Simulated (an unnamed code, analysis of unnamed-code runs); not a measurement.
# Charge state −1 of V_La in La2O3 (P-3m1), part 2 of 2

How does the lattice of La2O3 (P-3m1) respond to V_La at charge −1, and which states lie at the filling edge? The model is a cell of 90 host atoms with 1 La taken out.

unnamed code; plane-wave PAW DFT, PBE; relaxation and single points of a defect supercell at fixed charge in a uniform background.

So far: Set-up; Relaxation, PBE.

## Step 2: Relaxation, PBE (continued)

Level of this step: plane-wave PAW DFT, PBE; relaxation of all atoms of a defect supercell at fixed charge in a uniform background; PAW set soft_1 (unnamed code).

Relaxation path:

| step | energy less that of the first step (eV) | largest force component (eV/Å) |
| --- | --- | --- |
| 1 | 0.0000 | 1.4843 |
| 2 | -1.8906 | 0.6495 |
| 3 | -2.4589 | 0.4047 |
| 4 | -2.5914 | 0.2149 |
| 5 | -2.6590 | 0.1406 |
| 6 | -2.6967 | 0.0601 |
| 7 | -2.7067 | 0.0738 |
| 8 | -2.7103 | 0.0188 |
| 9 | -2.7107 | 0.0077 |

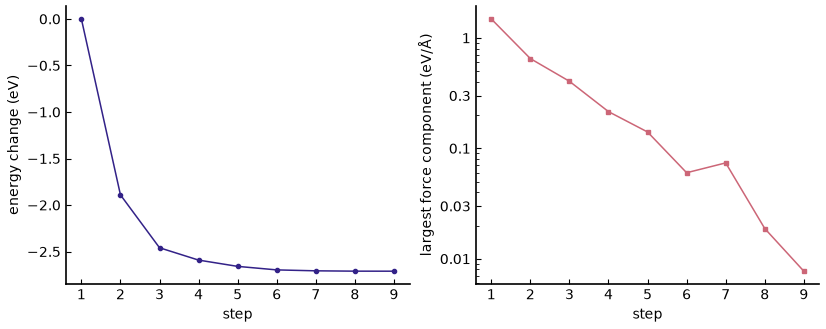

Energy and largest force along the relaxation.

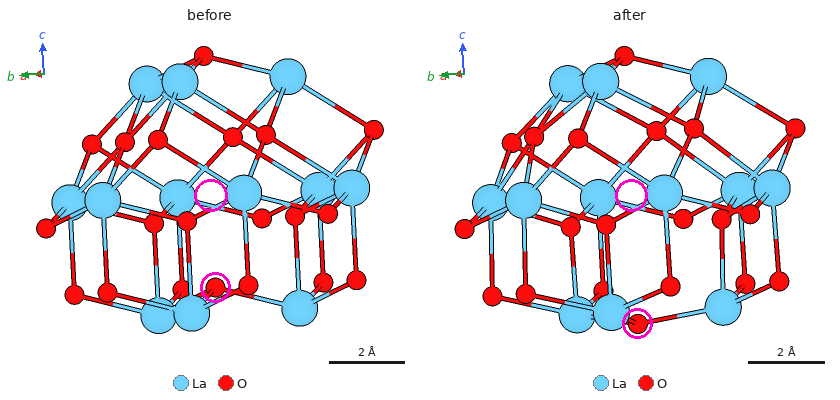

Before and after: the atoms that start within 5 Å of the centre. O42, which moves most, is ringed if it is among them. A ring with no atom in it marks the empty centre.

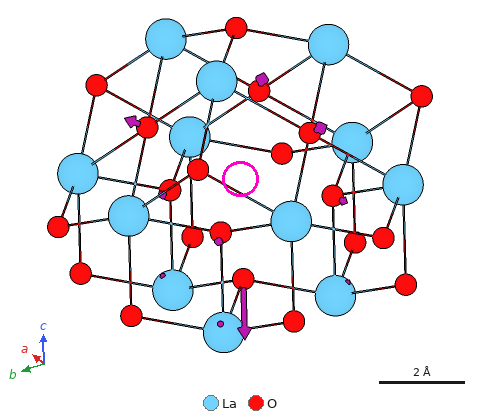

Displacements in the relaxation from the typed sites near the centre, exaggerated, the mean shift taken out; the longest in the cell stands for 0.94 Å. A ring marks the centre wherever it is empty.

The atoms that moved most (Å, from the sites as typed, ahead of the random displacement, the mean shift of all atoms taken out):

| atom | dx | dy | dz | length |
| --- | --- | --- | --- | --- |
| O42 | 0.000 | 0.000 | -0.940 | 0.940 |
| O89 | 0.000 | 0.279 | 0.144 | 0.314 |
| O79 | 0.241 | -0.139 | 0.144 | 0.314 |
| O49 | -0.241 | -0.139 | 0.144 | 0.314 |
| O44 | -0.257 | -0.148 | -0.086 | 0.309 |
| O74 | 0.257 | -0.148 | -0.086 | 0.309 |
| O84 | 0.000 | 0.296 | -0.086 | 0.309 |
| O43 | -0.119 | 0.069 | -0.083 | 0.161 |

The largest force component ends at 0.0077 eV/Å, within the tolerance of 0.01 eV/Å. The energy fell by 2.71 eV, counted from the randomly displaced start.

Neighbours of the ideal centre at the end:

| atom | distance (Å) |
| --- | --- |
| O43 | 2.523 |
| O34 | 2.525 |
| O73 | 2.527 |
| O49 | 3.053 |
| O89 | 3.055 |
| O79 | 3.057 |
| O42 | 3.401 |
| O47 | 3.690 |

## Step 3: Levels and charges at this geometry

This run also reports how far each state near the gap is spread.

qm1.point/input.yaml reads:

```yaml
crystal:
  checkpoint: "../qm1.relax_smeared.run"
  host: checkpoint
total_charge: -1
basis:
  ecutwfc: 420
  xc_grid: 2
hamiltonian:
  xc: pbe
  pseudopotentials: { kind: paw, paw: { folder: soft_1 } }
kpoints:
  mp_grid: { grid: [1, 1, 1] }
scf:
  occupations: { method: fermi_dirac, width: 0.01 }
  max_iter: 80
output:
  forces: true
  eigenvalues: true
  charged_corrections:
    epsilon: [4.91, 4.91, 4.84]
    static_epsilon: [26.3, 26.3, 27.07]
    defect_position: [0.555556, 0.444444, 0.376315]
  eigenstates: { localisation: true }
  populations: true
  band_densities: [{ bands: [v1, v1] }, { bands: [c1, c1] }]
  write_density: true
  write_potential: true
  volumetric_format: npy
checkpoint:
  read: "../qm1.relax_smeared.run"
  write: "../qm1.point.run"
  compress: false
  write_wavefunctions: false
  write_every: 100000
```

On the command line:

```bash
$ dft run input.yaml --threads 4 --pin off --max-ram 11304MiB --backend cpu --events-out ev --progress --plain --runs-dir out
```

Numbers of over 12 decimals in the logs are rounded to 6 here.

The program printed:

```text
[...]
Warning: at least one further symmetry operation maps every atom of the structure, as the run holds it, onto an atom to within 2.60e-5 (fractional), and is not used: no operation is sought that the atoms, as the run holds them, miss by more than 2.00e-5, [...]
crystal.checkpoint: the structure is that of <dir>, a `relax` run, at its step 9: its result, under pbe at a charge of -1 e; 89 atoms read, 0 with a starting moment; crystal.structure_sha256 for this input is
La: projections on atomic orbitals take those of the free atom [Kr 4d10] 4f0 5s2 5p6 5d1 6s2, of charge +0.00 (hamiltonian.pseudopotentials.projection_atoms); the dataset's partial waves leave at most 1.9e-5 of an orbital's norm unspanned inside its sphere
[...]
Crystal: 89 atoms, lattice volume = 1497.829 Å³
Basis set: ecut = 420 eV, 29333 PW (Γ), exchange–correlation on 160×160×180 points (8 copies of the dense FFT grid, shifted against one another)
Bands: 444, of which v1, the nominal top of the filled ones, is band 355 counted from 1 (354 counted from 0)
Symmetry: 1 space group operations
[...]
k-points: 1
[...]
Stability of the state it starts from, as read at its close in the unpolarized treatment: not read negative (Ritz values of 1 − χ₀K, real part plus size of imaginary part, from 1.1 to 1.3, by its mixing steps under no symmetry)
[...]
SCF iter   1: F=—  HF=-249553.490478 eV  |F-HF|=—  |Δ(HF+E_count)|=         —  Δρ=1.34e-6  dr2=5.35e-8  ethr=2.38e-11  ⟨swp⟩=3.0  Hψ=1086  notcnv=0
[...]
SCF iter   2: F=-249553.490478 eV  HF=-249553.490478 eV  |F-HF|=3.45e-8  |Δ(HF+E_count)|=   1.51e-9  Δρ=1.08e-6  dr2=3.71e-8  ethr=7.53e-12  ⟨swp⟩=7.0  Hψ=2462  notcnv=0
SCF 1 converged in 2 iterations: F = -249553.490478 eV  dr2 = 3.71e-8
[...]
SCF converged after 2 iterations
Free energy (F): -249553.490478 eV
[...]
Internal energy: -249553.455447 eV  (E = F + TS)
E sigma→0 (E₀):  -249553.472963 eV
Entropy (-TS):   -0.035031 eV (-0.394 meV/atom)
Fermi energy:    9.034834 eV
[...]
--- Forces (eV/Å), atoms counted from 1 ---
  atom   1  La     0.00120549    -0.00170085    -0.00145842
  atom   2  La    -0.00196007    -0.00107840     0.00198782
  [... 31 atoms left out ...]
  atom  34  O     -0.00022983    -0.00214401    -0.00056073
  [... 2 atoms left out ...]
  atom  37  La    -0.00007804    -0.00477170    -0.00313221
  [... 4 atoms left out ...]
  atom  42  O     -0.00028349    -0.00009970    -0.00414633
  atom  43  O     -0.00183034     0.00095205    -0.00049235
  [... 2 atoms left out ...]
  atom  46  La    -0.00372567     0.00250219    -0.00343897
  atom  47  O     -0.00020129     0.00017366     0.00365745
  [... 1 atom left out ...]
  atom  49  O      0.00185079     0.00109082     0.00097781
  [... 23 atoms left out ...]
  atom  73  O      0.00206611     0.00103757    -0.00085561
  [... 5 atoms left out ...]
  atom  79  O     -0.00181767     0.00113005     0.00125306
  [... 9 atoms left out ...]
  atom  89  O      0.00019140    -0.00268633     0.00063040
  max |Σ_I F_I| component: 2.99e-5 eV/Å
[...]
F Makov-Payne    = n/a  (the rows are of the electrons' constant alone; dft place-levels tells what screens the charge)
[...]
--- Band table (eV) ---
[...]
--- Löwdin populations: 89 sites ---
  site symbol       q [e]
     0     La     10.1471
     1     La     10.1846
  [... 31 atoms left out ...]
    33      O      6.4712
  [... 2 atoms left out ...]
    36     La     10.1020
  [... 4 atoms left out ...]
    41      O      6.5017
    42      O      6.4712
  [... 2 atoms left out ...]
    45     La     10.1020
    46      O      6.4912
  [... 1 atom left out ...]
    48      O      6.6086
  [... 23 atoms left out ...]
    72      O      6.4712
  [... 5 atoms left out ...]
    78      O      6.6086
  [... 9 atoms left out ...]
    88      O      6.6085
  spilling = 0.002057 (of n_electrons = 710.000000)
--- Band densities, each state counted as filled ---
  window                                       electrons  max residual (eV)  cut levels
  bands: [v1, v1]                               2.000000             2.0e-9           1
  bands: [c1, c1]                               2.000000             2.0e-9           1
```

Elapsed: 24 s, on 4 threads of Arm Neoverse V1, shared host; peak memory 2.1 GiB.

From eigenstates.tsv, first k-point; energies on the run's zero. The participation number counts the atoms that a state is spread over, of 89; bands count from 0.

| spin | band | energy (eV) | occupation | participation | largest share on | share |
| --- | --- | --- | --- | --- | --- | --- |
| both | 350 | 8.940 | 2.00 | 39.7 | O28 | 0.05 |
| both | 351 | 8.950 | 2.00 | 40.8 | O79 | 0.06 |
| both | 352 | 8.950 | 2.00 | 40.8 | O74 | 0.06 |
| both | 353 | 9.015 | 1.75 | 27.9 | O67 | 0.09 |
| both | 354 | 9.032 | 1.12 | 27.4 | O49 | 0.11 |
| both | 355 | 9.032 | 1.12 | 27.5 | O79 | 0.13 |
| both | 356 | 12.961 | 0.00 | 71.4 | La65 | 0.02 |
| both | 357 | 12.961 | 0.00 | 71.4 | La71 | 0.02 |
| both | 358 | 13.028 | 0.00 | 61.7 | La60 | 0.04 |
| both | 359 | 13.046 | 0.00 | 52.0 | La26 | 0.04 |
| both | 360 | 13.046 | 0.00 | 52.0 | La26 | 0.04 |

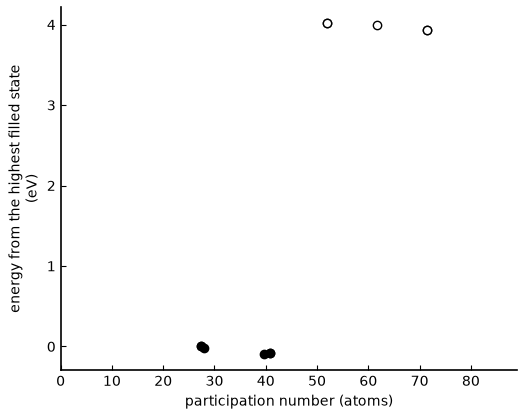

States next to the filling edge at the first k-point: energy against spread. Filled marks are occupied, open marks empty.

Valence electrons by atom (Löwdin), nearest atoms first, with the excess over far atoms of the same element, which can also hold differences between inequivalent host sites (the log counts sites from 0):

| atom | distance from the centre (Å) | electrons | excess |
| --- | --- | --- | --- |
| O43 | 2.52 | 6.471 | -0.079 |
| O34 | 2.53 | 6.471 | -0.079 |
| O73 | 2.53 | 6.471 | -0.079 |
| O49 | 3.05 | 6.609 | 0.058 |
| O89 | 3.05 | 6.609 | 0.058 |
| O79 | 3.06 | 6.609 | 0.058 |
| O42 | 3.40 | 6.502 | -0.049 |
| O47 | 3.69 | 6.491 | -0.059 |

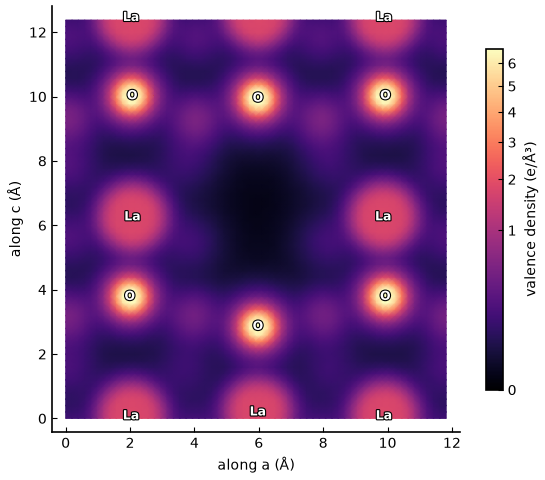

Valence density in the ac plane at fractional y = 0.444, through the centre, with atoms of La and O within 0.45 Å of it. It is the smooth field of the valence electrons, not physical close to the nuclei. The colour scale is stretched toward low values.

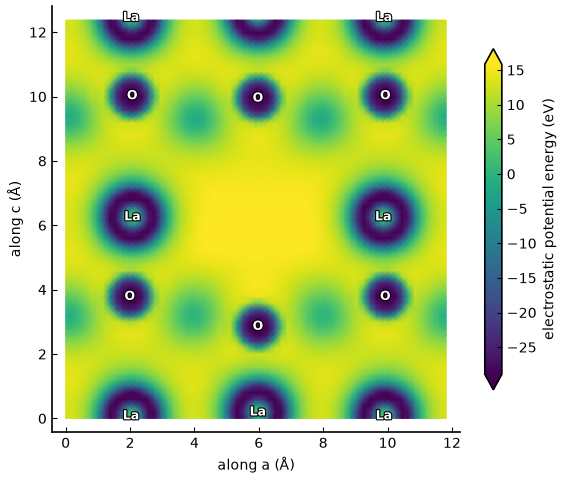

Electrostatic potential energy in the ac plane at fractional y = 0.444, through the centre, with atoms of La and O within 0.45 Å of it. With pseudopotentials it is smooth inside the atoms' cores, unlike the true potential.

From the caveats of place-levels on the PBE run of this state at the zone centre alone, each cut to its opening words:

- charge −1: it parts from the run at its places by a charge that spreads by about 4.6 Å along one vector (2.1 Å or more is wide), by its potential at epsilon [4.91, 4.91, [...]
- charge −1: its only k-point is the zone centre, where a defect's energies can be off by tenths of an eV or more
- charge −1: its displacements don't fall off away from the defect: farther atoms stand 0.043 Å off the host's places

## Step 4: Outcome

```yaml
charge: −1
total_moment: none, the run has no spin polarisation
energy_over_the_lowest_state_of_this_charge_uncorrected: 0.07 eV
energy_gained_in_the_first_finished_relaxation_of_this_state_as_set_up: 2.71 eV, from the randomly displaced start
largest_displacement_from_the_ideal_sites: 0.94 Å
atoms_nearest_to_the_centre: O 2.52, O 2.53, O 2.53, O 3.05, O 3.05, O 3.06 Å
correction_by_place_levels_image_charge_and_alignment_pbe: 0.45 eV
states_at_the_filling_edge: filled in part
```

At charge −1 the cell relaxes by 2.71 eV from its start (a figure that depends in part on that start) in its first finished relaxation; after the last one (PBE) atoms stand up to 0.94 Å from the ideal sites. place-levels (PBE) holds charge −1 at 2 μB (lowest) and 0 μB (0.08 eV over the lowest), and puts (0/−1) at 0.11 eV above the valence top, with a gap of 3.84 eV. Another run of this charge, with another spin or start, lies 0.07 eV lower under PBE at the zone centre alone, a margin that sampling or further relaxation can turn. The energy fell by 2.711 eV from the randomly displaced start; against the sites as typed, O42 ends farthest off, by 0.94 Å, once the mean shift is taken out. Under PBE at the zone centre alone, some levels at the filling edge are filled in part, under a smearing of 0.01 eV. What this leaves open: sampling at the zone centre alone can move energies of charged and open-shell states by tenths of an eV or more in cells of this size; PBE makes the gap too small and tends to spread out bound carriers; spin–orbit coupling, which can matter with heavy atoms, is left out.

[Logs are printed without paths, hosts, clocks, repeated set-up lines and the standing remarks that a program may print on its own settings, such as how far it seeks lower states.]

[Hosts, paths, dates, database ids (printed as entryN), source tags and the programs' standing remarks are cut or masked in the printed files.]

[A defect's name tells the site on which it was built; relaxed atoms can leave that site.]

[For some hosts the program warned that the k-mesh of the response run may be too coarse for force constants and the static dielectric constant; such warnings are not shown here.]
